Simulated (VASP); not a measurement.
# Density of states of YGe

YGe (space group Cmcm, No. 63), with a = 4.222 Å, b = 10.596 Å and c = 3.933 Å. A PBEsol calculation by VASP (9 × 9 × 8 k-points). The cell was relaxed with PBEsol. Zero is the Fermi level.

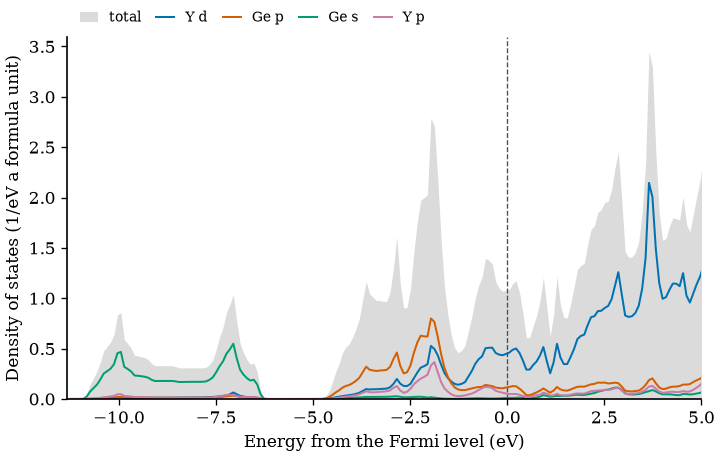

The density of states at the Fermi level is 1.1 per eV and formula unit. The filled states reach without a break from zero down to about −4.7 eV and hold 5 electrons a formula unit. The uppermost eV alone is mainly Y d (about 35 %). The next group, from −10.8 to −6.4 eV, holds 2 electrons: mostly Ge s (about 55 %). The run's other 18 electrons a formula unit lie deeper. The curves by orbital and the shares of the total count only what lies inside spheres round the atoms; the rest lies between them. The run leaves out spin–orbit coupling, which splits some of these states by up to a few tenths of an eV. The structure is taken as given: this run doesn't tell whether it is the form that the compound takes at room conditions.

Run time: 59 s on 4 MPI ranks of AMD EPYC 9R14 (Zen 4), shared host (VASP, SCF and DOS, PBEsol, YGe, 4 atoms, k-mesh 9×9×8, cutoff 410 eV).
